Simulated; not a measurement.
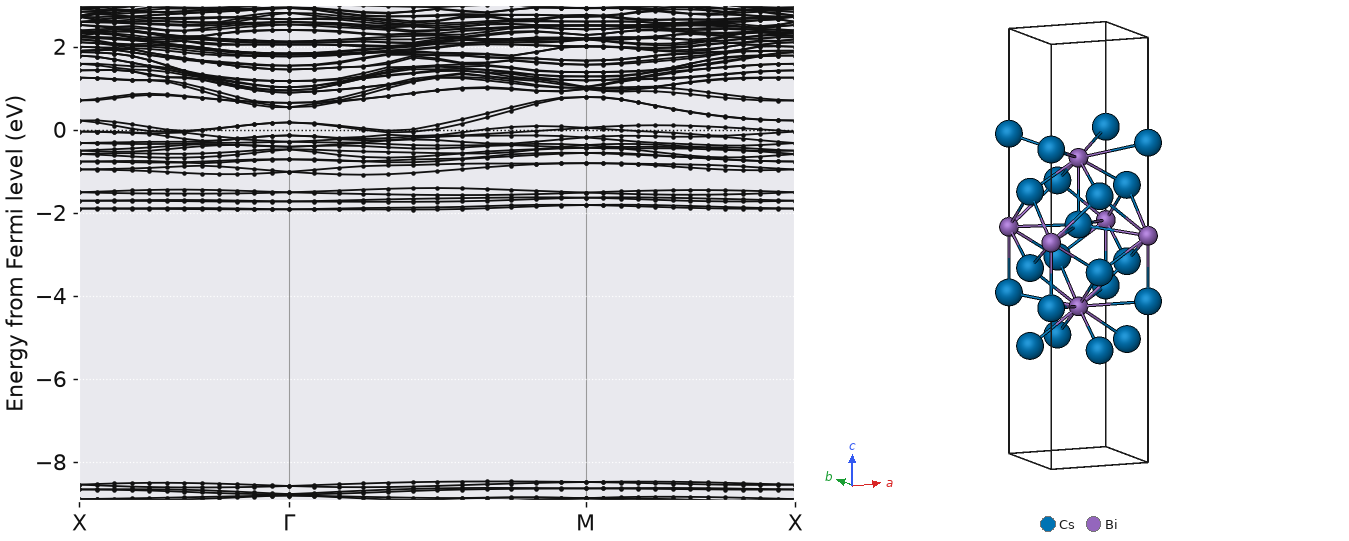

Band structure, beside the structure. Energies are counted from the Fermi level.

Input of the run:

```
crystal:
  lattice:
    - [6.4939693251, 0.0, 0.0]
    - [0.0, 6.4939693251, 0.0]
    - [0.0, 0.0, 26.4798243664]
  atoms:
    - { symbol: Cs, position: [0.5, 0.0, 0.2717608346] }
    - { symbol: Cs, position: [0.0, 0.5, 0.2717608346] }
    - { symbol: Bi, position: [0.5, 0.5, 0.3567731648] }
    - { symbol: Cs, position: [0.0, 0.0, 0.3790331209] }
    - { symbol: Cs, position: [0.0, 0.5, 0.4550156176] }
    - { symbol: Cs, position: [0.5, 0.0, 0.4550156176] }
    - { symbol: Bi, position: [0.0, 0.0, 0.5333769525] }
    - { symbol: Cs, position: [0.5, 0.5, 0.5493695389] }
    - { symbol: Cs, position: [0.5, 0.0, 0.634538733] }
    - { symbol: Cs, position: [0.0, 0.5, 0.634538733] }
    - { symbol: Bi, position: [0.5, 0.5, 0.7062654165] }
    - { symbol: Cs, position: [0.0, 0.0, 0.752551436] }
basis:
  ecutwfc: 420
kpoints:
  mp_grid: { grid: [6, 6, 1] }
  band_path:
    path: [[0.5, 0, 0], [0, 0, 0], [0.5, 0.5, 0], [0.5, 0, 0]]
    npoints: 12
hamiltonian:
  xc: pbesol
scf:
  occupations: { method: gaussian, width: 0.05 }
  n_extra_bands: 60
output:
  forces: true
  eigenvalues: true
  populations: true
  fatbands: true
  write_density: true
  write_potential: true
  elf: true
  volumetric_format: npy
magnetization:
  noncollinear: true
  spin_orbit: true
efield:
  axis: 3
  dipole_correction: true
  ramp_width: 0.04
```

Command:
```bash
dft run input.yaml --threads 4 --pin off --max-ram 10240MiB --backend cpu --events-out ev --progress --plain --runs-dir out
```

Q: Metal, semiconductor or insulator?

A: A metal: bands cross the Fermi level along this path.

Q: By band count a gap could open at this filling. What closes it?

A: The last band that the electron count would fill rises to 0.10 eV above the Fermi level between M and X, leaving holes there, and the next band dips to 0.07 eV below it between Γ and M, holding electrons: an overlap of 0.17 eV, small enough to call it a semimetal.

Q: Are there flat bands near the Fermi level?

A: 11 bands within 1.5 eV of the Fermi level are narrower than 0.3 eV along the path; they lie between −1.5 and −0.1 eV and signal localised states.

Time and hardware: the PBEsol single point with spin-orbit coupling behind this (12 atoms in its input) took 17 min of wall time on 4 threads of Intel Xeon Platinum 8559C (Emerald Rapids), with a peak memory of 9 GiB. The host was shared, and the program was a development build.
